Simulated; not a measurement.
# MnH2O2: what changed settings do

Aim: change settings of a sound input for MnH2O2 at random, sound and unsound, see how each run ends, and step back from each failure until it runs.

Computed with an electronic-structure code (DFT PBE, scalar-relativistic, plane waves, PAW for the reference; the trials change it, as their inputs show, unless a step's input says otherwise).

**1. The system as given**

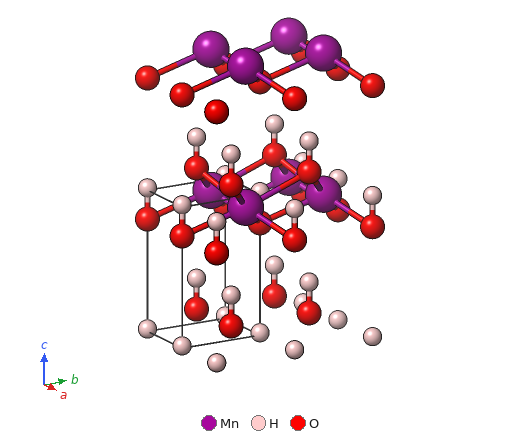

The starting structure, seen slightly off an axis (manganese purple, hydrogen pink, oxygen red). 2×2×2 cells are drawn. Atoms on the faces are drawn again on the opposite ones.

As a file:

```xyz
5
Lattice="3.6068 0.0000 0.0000 -1.8034 3.1235 0.0000 0.0000 0.0000 4.4675" Properties=species:S:1:pos:R:3 pbc="T T T"
Mn    0.0000    2.0824    4.3659
H     0.0000    0.0000    0.0761
H     1.8034    1.0412    1.9008
O     0.0000    0.0000    3.5552
O     1.8034    1.0412    0.9245
```

Source of the structure: the Materials Project (structure only). It is taken as it stands there.

**2. The reference input**

Contents of input.yaml:

```yaml
crystal:
  lattice:
    - [3.6067629179, 0.0, 0.0]
    - [-1.803381459, 3.1235483124, 0.0]
    - [0.0, 0.0, 4.467537]
  atoms:
    - { symbol: Mn, position: [0.33333333, 0.66666667, 0.977243], spin: 4.0 }
    - { symbol: H, position: [0.0, 0.0, 0.017037] }
    - { symbol: H, position: [0.66666667, 0.33333333, 0.425462] }
    - { symbol: O, position: [0.0, 0.0, 0.795794] }
    - { symbol: O, position: [0.66666667, 0.33333333, 0.206939] }
basis:
  ecutwfc: 420
kpoints:
  mp_grid: { grid: [6, 6, 4] }
hamiltonian:
  xc: pbe
scf:
  occupations: { method: gaussian, width: 0.1 }
  lower_state_search: "off"
output:
  forces: true
  stress: true
  eigenvalues: true
  populations: true
magnetization:
  spin_polarized: true
```

Its results, from an earlier run: -1012.9952 eV/atom at zero smearing, pressure -0.87 GPa, largest force 0.147 eV/Å, gap on the mesh 0.77 eV, site moments Mn +4.09, O +0.05 μB, in 15 SCF cycles and 19 s.

These settings were drawn at random to show what each does; none of the numbers is a converged property of the crystal. Energies are extrapolated to zero smearing. Many trials also carry a cap on SCF cycles, which stays when other changes are undone.

**3. Trial 1**

Contents of input.yaml:

```yaml
crystal:
  lattice:
    - [3.618745607, 0.0, 0.0]
    - [-1.8093728035, 3.1339256255, 0.0]
    - [0.0, 0.0, 4.4823794246]
  atoms:
    - { symbol: Mn, position: [0.3333333333, 0.6666666667, 0.977243], spin: 4.5 }
    - { symbol: H, position: [0.0, 0.0, 0.017037] }
    - { symbol: H, position: [0.6666666667, 0.3333333333, 0.425462] }
    - { symbol: O, position: [0.0, 0.0, 0.795794] }
    - { symbol: O, position: [0.6666666667, 0.3333333333, 0.206939] }
basis:
  ecutwfc: 420
kpoints:
  mp_grid: { grid: [3, 3, 2] }
hamiltonian:
  xc: pbe
scf:
  occupations: { method: gaussian, width: 0.1 }
  lower_state_search: "off"
  mixing: { algorithm: anderson, ndim: 20 }
  initial_density: { chi_scale: 0, normalization: atom }
  max_iter: 80
  convergence: { dr2_threshold: "1e-10 eV" }
output:
  forces: true
  stress: true
  eigenvalues: true
  populations: true
magnetization:
  spin_polarized: true
```

Run with:

```sh
dft run input.yaml --threads 1 --pin off --max-ram 1331MiB --backend cpu --events-out ev --progress --plain --runs-dir out
```

Standard output:

```text
Warning: RAYON_NUM_THREADS=1 ignored (pool sized by the plan → 1); use --threads N
Engine: dft, x86_64-unknown-linux-gnu
Pseudopotentials: kind: paw
Pseudopotential: Mn, paw, valence charge 15, recommended cutoff 420 eV (normal), Mn.paw
Pseudopotential: H, paw, valence charge 1, recommended cutoff 420 eV (normal), H.paw
Pseudopotential: O, paw, valence charge 6, recommended cutoff 420 eV (normal), O.paw
Functional definition: PBE
  parameter kappa = 0.804
  parameter beta = 0.06672455060314922
  exchange = pbe_x(kappa = kappa, mu = beta*pi^2/3)
  correlation = pbe_c(beta = beta)
Crystal: 5 atoms, lattice volume = 50.834 Å³
Basis set: ecut = 420 eV, 987 PW (Γ), exchange–correlation on 50×50×60 points (8 copies of the dense FFT grid, shifted against one another)
Bands: 22, of which v1, the nominal top of the filled ones, is band 15 counted from 1 (14 counted from 0)
Symmetry: 6 space group operations
Space group: P3m1 (ITA 156), of the structure as read, at distance tolerance 3.7e-5 Å
Magnetic group: BNS 156.49 (UNI 1279), of the structure as read, at distance tolerance 3.7e-5 Å
k-points: 6 of 18 (time reversal used)
Non-local potential: Mn, projectors of the file, l = 0: 3, l = 1: 2, l = 2: 3, l = 3: 1
Non-local potential: H, projectors of the file, l = 0: 2, l = 1: 1
Non-local potential: O, projectors of the file, l = 0: 2, l = 1: 2, l = 2: 1
PAW form: soft (Blöchl's): semilocal exchange-correlation on the pseudo side does not see the compensation charge
PAW one-centre angular grid: Mn, 590 points (default); XC on 64 Gauss nodes
PAW one-centre angular grid: H, 110 points (default); XC on 64 Gauss nodes
PAW one-centre angular grid: O, 110 points (default); XC on 64 Gauss nodes
Initial density: superposition of atomic densities (neutral atoms: chi_scale 0, normalization atom)
Starting moments: Σ|m| = 4.5 μB on 1 of 5 sites
Initial wavefunctions: pseudopotential atomic-orbital guess
Functional: x = pbe(κ = 0.804, μ = 0.2195149727645171), c = pbe(β = 0.06672455060314922)
SCF iter   1: F=—  HF=-5067.507693 eV  |F-HF|=—  |Δ(HF+E_count)|=         —  Δρ=8.19e-2 (↑8.19e-2 ↓6.77e-2)  dr2=9.67e0  dr2_m=4.51e-1  M=5.000 μB ∫|m|=5.000 μB  β_m=0.30  ethr=3.10e-3  ⟨swp⟩=4.8  Hψ=1025  notcnv=0
preconditioner: auto → none  [insulator: Δε(μ)=1.343 eV  Ē_g=14.080 eV  σ=0.100 eV  W_gap=1.00  n_scr=20 (ndim 20)  ℏωp=23.9 eV  f_vac=0.013  D(μ)=0.00/eV (n_scr^D=0)  ε∞_Penn≈3.9]
SCF iter   2: F=—  HF=-5065.012883 eV  |F-HF|=—  |Δ(HF+E_count)|=    2.49e0  Δρ=3.78e-2 (↑3.78e-2 ↓2.52e-2)  dr2=7.02e-1  dr2_m=1.84e-1  M=5.000 μB ∫|m|=5.000 μB  β_m=1.20  ethr=3.10e-3  ⟨swp⟩=2.6  Hψ=576  notcnv=0  defer=29
Mixer restart at iter 2: flushing history
spin-set hold released at iteration 2 (the charge has settled, or the pull on large starting moments outlasts its swing): the magnetisation degrees of freedom join the quasi-Newton model from the next iteration; the mixer history was flushed
SCF iter   3: F=—  HF=-5064.913341 eV  |F-HF|=—  |Δ(HF+E_count)|=   9.95e-2  Δρ=1.87e-2 (↑1.59e-2 ↓1.87e-2)  dr2=2.45e-1  dr2_m=1.63e-2  M=5.000 μB ∫|m|=5.001 μB  β_m=1.20  ethr=2.42e-3  ⟨swp⟩=2.1  Hψ=367  notcnv=0  defer=29  κ⁻¹=1.0e0(r=1)
SCF iter   4: F=—  HF=-5064.944803 eV  |F-HF|=—  |Δ(HF+E_count)|=   3.15e-2  Δρ=1.06e-2 (↑1.06e-2 ↓1.02e-2)  dr2=8.76e-2  dr2_m=1.50e-3  M=5.000 μB ∫|m|=5.002 μB  β_m=1.20  ethr=8.43e-4  ⟨swp⟩=1.9  Hψ=281  notcnv=0  defer=29  κ⁻¹=1.3e-1(r=2)
SCF iter   5: F=—  HF=-5064.950118 eV  |F-HF|=—  |Δ(HF+E_count)|=   5.32e-3  Δρ=3.16e-3 (↑2.97e-3 ↓3.16e-3)  dr2=6.77e-3  dr2_m=2.06e-4  M=5.000 μB ∫|m|=5.002 μB  β_m=1.20  ethr=3.02e-4  ⟨swp⟩=2.2  Hψ=325  notcnv=0  defer=29  κ⁻¹=3.9e-3(r=3)
SCF iter   6: F=—  HF=-5064.951706 eV  |F-HF|=—  |Δ(HF+E_count)|=   1.59e-3  Δρ=5.35e-4 (↑5.12e-4 ↓5.35e-4)  dr2=4.00e-4  dr2_m=8.70e-6  M=5.000 μB ∫|m|=5.002 μB  β_m=1.20  ethr=2.33e-5  ⟨swp⟩=2.7  Hψ=364  notcnv=0  defer=29  κ⁻¹=5.3e-4(r=4)
SCF iter   7: F=—  HF=-5064.951865 eV  |F-HF|=—  |Δ(HF+E_count)|=   1.59e-4  Δρ=2.98e-4 (↑2.98e-4 ↓2.92e-4)  dr2=1.22e-4  dr2_m=2.55e-7  M=5.000 μB ∫|m|=5.002 μB  β_m=1.20  ethr=1.38e-6  ⟨swp⟩=1.8  Hψ=280  notcnv=0  defer=29  κ⁻¹=5.9e-5(r=5)
SCF iter   8: F=—  HF=-5064.951940 eV  |F-HF|=—  |Δ(HF+E_count)|=   7.58e-5  Δρ=1.01e-4 (↑9.58e-5 ↓1.01e-4)  dr2=6.94e-6  dr2_m=1.32e-7  M=5.000 μB ∫|m|=5.002 μB  β_m=1.20  ethr=4.20e-7  ⟨swp⟩=2.4  Hψ=383  notcnv=0  defer=29  κ⁻¹=2.0e-6(r=6)
SCF iter   9: F=—  HF=-5064.951943 eV  |F-HF|=—  |Δ(HF+E_count)|=   2.71e-6  Δρ=5.28e-5 (↑5.28e-5 ↓5.02e-5)  dr2=1.71e-6  dr2_m=1.10e-8  M=5.000 μB ∫|m|=5.002 μB  β_m=1.20  ethr=2.39e-8  ⟨swp⟩=2.1  Hψ=315  notcnv=0  defer=29  κ⁻¹=8.9e-7(r=7)
SCF iter  10: F=—  HF=-5064.951941 eV  |F-HF|=—  |Δ(HF+E_count)|=   2.44e-6  Δρ=1.45e-5 (↑1.43e-5 ↓1.45e-5)  dr2=1.21e-7  dr2_m=2.99e-9  M=5.000 μB ∫|m|=5.002 μB  β_m=1.20  ethr=5.91e-9  ⟨swp⟩=2.1  Hψ=365  notcnv=0  defer=29  κ⁻¹=5.6e-8(r=8)
SCF iter  11: F=—  HF=-5064.951941 eV  |F-HF|=—  |Δ(HF+E_count)|=   2.12e-7  Δρ=5.66e-6 (↑5.28e-6 ↓5.66e-6)  dr2=2.29e-8  dr2_m=2.90e-10  M=5.000 μB ∫|m|=5.002 μB  β_m=1.20  ethr=4.18e-10  ⟨swp⟩=2.2  Hψ=363  notcnv=0  defer=29  κ⁻¹=7.9e-9(r=9)
SCF iter  12: F=—  HF=-5064.951941 eV  |F-HF|=—  |Δ(HF+E_count)|=   2.67e-8  Δρ=1.86e-6 (↑1.86e-6 ↓1.75e-6)  dr2=2.61e-9  dr2_m=7.64e-11  M=5.000 μB ∫|m|=5.002 μB  β_m=1.20  ethr=7.88e-11  ⟨swp⟩=2.3  Hψ=375  notcnv=0  defer=29  κ⁻¹=1.3e-9(r=10)
SCF iter  13: F=—  HF=-5064.951941 eV  |F-HF|=—  |Δ(HF+E_count)|=   3.62e-9  Δρ=7.68e-7 (↑7.51e-7 ↓7.68e-7)  dr2=5.21e-10  dr2_m=9.17e-12  M=5.000 μB ∫|m|=5.002 μB  β_m=1.20  ethr=9.01e-12  ⟨swp⟩=2.7  Hψ=415  notcnv=0  defer=29  κ⁻¹=3.9e-10(r=11)
SCF iter  14: F=-5064.951941 eV  HF=-5064.951941 eV  |F-HF|=7.28e-11  |Δ(HF+E_count)|=  6.68e-10  Δρ=2.51e-7 (↑2.06e-7 ↓2.51e-7)  dr2=4.37e-11  dr2_m=3.15e-12  M=5.000 μB ∫|m|=5.002 μB  ethr=1.00e-12  ⟨swp⟩=8.5  Hψ=1307  notcnv=0
SCF 1 converged in 14 iterations: F = -5064.951941 eV  dr2 = 4.37e-11
this state was not tested for a lower state beside it, because the mixer in use, unlike msr1, does not test its closes by its own steps (another_mixer; see scf.mixing.algorithm and scf.lower_state_search)
SCF converged after 14 iterations
Magnetization: 5.0000 μB (17.0000 up, 12.0000 down)
Absolute magnetization: 5.0023 μB (∫|ρ↑−ρ↓|, with the PAW one-centre terms)
Spin contamination: 0.0053 ħ² per cell (⟨S²⟩ above its minimum at these occupations)
Per-site moments (μB) at R_I (Å): [(4.10257384761977, 0.8649647071879717), (0.0005481732506912185, 0.40907421680267086), (0.00233744695063516, 0.4040449870882697), (0.05182100847129704, 0.40907421680267086), (0.040221748445744956, 0.4040449870882697)]
Free energy (F): -5064.951941 eV
Harris-Foulkes:  -5064.951941 eV  (|F-HF|=7.28e-11)
Internal energy: -5064.951941 eV  (E = F + TS)
E sigma→0 (E₀):  -5064.951941 eV
Fermi energy:    5.957654 eV
--- Per-component energies (eV) ---
  E_band       = -428.814090
  E_kinetic    = 674.828571
  E_local      = -3653.327671  (includes V_loc(G=0)·N_el)
  E_nonlocal   = 354.932618
  E_hartree    = 1465.200120
  E_xc         = -274.669599
  E_vxc        = -350.778178  (∫ρ·V_xc dr)
  E_paw        = -1626.156308  (= ΣΔE_a)
  E_vpaw       = -384.871905  (= ΣTr[D̂ρ^β])
  E_aug_tail   = 0.002381  (compensation charges beyond the density's cutoff)
  E_ewald      = -2005.762053
  E_smearing   = -0.000000  (= −TS)
  E_closure    = 0.000000  (closes the sum)
  Σ components = -5064.951941   (vs F -5064.951941, Δ=0.00e0)
--- Forces (eV/Å), atoms counted from 1 ---
  atom   1  Mn    -0.00000000    -0.00000000    -0.05719073
  atom   2  H     -0.00000000    -0.00000000    -0.05800287
  atom   3  H     -0.00000000     0.00000000    -0.28642072
  atom   4  O      0.00000000    -0.00000000     0.32863995
  atom   5  O      0.00000000     0.00000000     0.07297145
  max |Σ_I F_I| component: 2.92e-6 eV/Å
--- Stress (GPa, compression-positive) ---
       -1.877216       0.000000       0.000000
        0.000000      -1.877216       0.000000
        0.000000       0.000000      -1.352480
  P = ⅓ Tr σ = -1.7023 GPa (-17.023 kbar)
--- Band table (eV; the first three rows and the last of 12) ---
  k-point 0 ↑: bands = ["-75.7620", "-44.5976", "-44.4836", "-44.4836", "-14.9361", "-13.5872", "-2.5013", "-0.1626", "0.3255", "0.3255", "2.7653", "2.7653", "3.2016", "3.2016", "3.3513", "5.4869", "5.4869", "6.3412", "10.3512", "14.9443", "16.2365", "16.2365"]
  k-point 1 ↑: bands = ["-75.7620", "-44.5978", "-44.4836", "-44.4836", "-14.7998", "-13.7522", "-1.8809", "-1.2246", "0.3791", "0.3791", "2.6635", "2.6635", "3.1826", "3.1826", "3.4275", "5.5654", "5.5654", "8.6278", "9.0905", "13.8554", "16.2696", "16.2696"]
  k-point 2 ↑: bands = ["-75.7616", "-44.5968", "-44.4912", "-44.4853", "-14.6204", "-13.7449", "-2.0236", "-1.0669", "0.6889", "0.8206", "1.5741", "1.8643", "3.1812", "3.4439", "3.4684", "4.3801", "5.3535", "9.1173", "12.0457", "12.2339", "15.0508", "15.8641"]
  k-point 5 ↓: bands = ["-70.7826", "-39.7292", "-39.6028", "-39.6001", "-14.2403", "-13.6741", "-1.6048", "-1.5939", "0.8588", "1.8905", "2.3174", "2.3410", "7.5848", "7.6497", "7.8732", "8.3611", "8.4583", "12.4953", "12.9980", "13.3075", "13.8994", "15.3625"]
--- Löwdin populations: 5 sites ---
  site symbol       q [e]    m [muB]
     0     Mn     13.6986     4.7093
     1      H      0.6977     0.0002
     2      H      0.6194     0.0034
     3      O      6.8774     0.1494
     4      O      6.9006     0.1143
  spilling = 0.007118 (of n_electrons = 29.000000)
```

Run time: 5.2 s. Hardware: 1 thread of an x86-64 CPU, shared host; peak memory 0.32 GiB.

The run converges in 14 SCF iterations on 6 irreducible k-points: energy 4.79 meV per atom above the reference, pressure -1.70 GPa, largest force 0.329 eV/Å, gap between the k-points 0.78 eV, cell moment 5.00 μB. It warns that the state wasn't tested for a lower one.

**4. Trial 2**

Contents of input.yaml:

```yaml
crystal:
  lattice:
    - [3.6067629179, 0.0, 0.0]
    - [-1.803381459, 3.1235483124, 0.0]
    - [0.0, 0.0, 4.467537]
  atoms:
    - { symbol: Mn, position: [0.3333333333, 0.6666666667, 0.977243], spin: 4.5 }
    - { symbol: H, position: [0.0, 0.0, 0.017037] }
    - { symbol: H, position: [0.6666666667, 0.3333333333, 0.425462] }
    - { symbol: O, position: [0.0, 0.0, 0.795794] }
    - { symbol: O, position: [0.6666666667, 0.3333333333, 0.206939] }
basis:
  ecutwfc: 420
kpoints:
  mp_grid: { kspacing: 0.84 }
  band_path: { path: [[0, 0, 0], [0.5, 0, 0], [0.5, 0.5, 0.5]], npoints: 8 }
hamiltonian:
  xc: pbe
  hubbard: { sites: [{ species: H, l: p, u_eff: 3.0, u: 4.0 }] }
scf:
  occupations: { method: gaussian, width: 0.1 }
  lower_state_search: "off"
  max_iter: 51
output:
  forces: true
  stress: true
  eigenvalues: true
  populations: true
magnetization:
  spin_polarized: true
```

Run with:

```sh
dft run input.yaml --threads 1 --pin off --max-ram 1331MiB --backend cpu --events-out ev --progress --plain --runs-dir out
```

Standard output:

```text
Error: inconsistent input (hamiltonian.hubbard.sites[].l, hamiltonian.hubbard.sites[].shell): the file of H doesn't list 2p, and it can't be added: PBE doesn't bind the shell 2p of the free atom, whose level lies at +0.31 eV. Type an atom or ion with it (hamiltonian.pseudopotentials.projection_atoms), take another file or name another shell
```

Wall time 0.3 s (1 thread, shared host); peak memory 0.09 GiB.

The program refuses the input.

**5. Trial 2, with the Hubbard term set back**

Edit input.yaml of step 4 so:

```diff
@@ -18,3 +18,2 @@
   xc: pbe
-  hubbard: { sites: [{ species: H, l: p, u_eff: 3.0, u: 4.0 }] }
 scf:
```

Run with:

```sh
dft run input.yaml --threads 1 --pin off --max-ram 1331MiB --backend cpu --events-out ev --progress --plain --runs-dir out
```

Standard output:

```text
[... 48 lines left out ...]
SCF 1 converged in 15 iterations: F = -5064.956082 eV  dr2 = 2.85e-8
NSCF: frozen V_eff on 17 k-points
SCF converged after 15 iterations
Magnetization: 5.0000 μB (17.0000 up, 12.0000 down)
Absolute magnetization: 5.0022 μB (∫|ρ↑−ρ↓|, with the PAW one-centre terms)
Spin contamination: 0.0052 ħ² per cell (⟨S²⟩ above its minimum at these occupations)
Per-site moments (μB) at R_I (Å): [(4.0937801805330025, 0.8621005646753154), (0.0006137152983534032, 0.40771965650253755), (0.002370530219154995, 0.40270707998853755), (0.0521340068204489, 0.40771965650253755), (0.04048332191674075, 0.40270707998853755)]
Free energy (F): -5064.956082 eV
Harris-Foulkes:  -5064.956082 eV  (|F-HF|=2.25e-9)
Internal energy: -5064.956082 eV  (E = F + TS)
E sigma→0 (E₀):  -5064.956082 eV
Fermi energy:    6.098820 eV
--- Per-component energies (eV) ---
  E_band       = -426.128049
  E_kinetic    = 675.346556
  E_local      = -3643.135387  (includes V_loc(G=0)·N_el)
  E_nonlocal   = 355.012412
  E_hartree    = 1461.272647
  E_xc         = -274.815594
  E_vxc        = -350.978120  (∫ρ·V_xc dr)
  E_paw        = -1626.213309  (= ΣΔE_a)
  E_vpaw       = -384.922500  (= ΣTr[D̂ρ^β])
  E_aug_tail   = 0.002356  (compensation charges beyond the density's cutoff)
  E_ewald      = -2012.425763
  E_smearing   = -0.000000  (= −TS)
  E_closure    = -0.000000  (closes the sum)
  Σ components = -5064.956082   (vs F -5064.956082, Δ=0.00e0)
--- Forces (eV/Å), atoms counted from 1 ---
  atom   1  Mn     0.00000000    -0.00000000    -0.06315201
  atom   2  H      0.00000000    -0.00000000     0.07204551
  atom   3  H     -0.00000000     0.00000000    -0.13810265
  atom   4  O      0.00000000    -0.00000000     0.15229503
  atom   5  O     -0.00000000     0.00000000    -0.02339885
  max |Σ_I F_I| component: 3.13e-4 eV/Å
--- Stress (GPa, compression-positive) ---
       -1.104396       0.000000      -0.000000
        0.000000      -1.104396       0.000000
       -0.000000       0.000000      -0.122796
  P = ⅓ Tr σ = -0.7772 GPa (-7.772 kbar)
--- Band table (eV; the first three rows and the last of 12) ---
  k-point 0 ↑: bands = ["-75.6347", "-44.4709", "-44.3574", "-44.3574", "-14.8989", "-13.5254", "-2.4479", "-0.0863", "0.3887", "0.3887", "2.8510", "2.8510", "3.3201", "3.3201", "3.4752", "5.6287", "5.6287", "6.4804", "10.4719", "15.1359", "16.4068", "16.4068"]
  k-point 1 ↑: bands = ["-75.6347", "-44.4711", "-44.3574", "-44.3574", "-14.7593", "-13.6950", "-1.8154", "-1.1625", "0.4434", "0.4434", "2.7474", "2.7474", "3.3007", "3.3007", "3.5541", "5.7085", "5.7085", "8.7913", "9.2201", "14.0083", "16.4403", "16.4403"]
  k-point 2 ↑: bands = ["-75.6343", "-44.4701", "-44.3654", "-44.3592", "-14.5755", "-13.6873", "-1.9656", "-1.0040", "0.7590", "0.8892", "1.6481", "1.9434", "3.3021", "3.5666", "3.5931", "4.5151", "5.4914", "9.2660", "12.1862", "12.3905", "15.2243", "16.0355"]
  k-point 5 ↓: bands = ["-70.6576", "-39.6055", "-39.4795", "-39.4767", "-14.1876", "-13.6166", "-1.5426", "-1.5388", "0.9245", "1.9677", "2.3949", "2.4165", "7.7038", "7.7712", "7.9983", "8.4973", "8.5983", "12.6257", "13.1492", "13.4784", "14.0975", "15.5093"]
--- Löwdin populations: 5 sites ---
  site symbol       q [e]    m [muB]
     0     Mn     13.7002     4.7054
     1      H      0.6969     0.0004
     2      H      0.6190     0.0034
     3      O      6.8775     0.1513
     4      O      6.9004     0.1159
  spilling = 0.007105 (of n_electrons = 29.000000)
```

It took 8.2 s on 1 thread of an x86-64 CPU, shared host; peak memory 0.31 GiB.

The run converges in 15 SCF iterations on 6 irreducible k-points: energy 3.96 meV per atom above the reference, pressure -0.78 GPa, largest force 0.152 eV/Å, gap between the k-points 0.77 eV, cell moment 5.00 μB.

(Continued in part 2 of 4.)
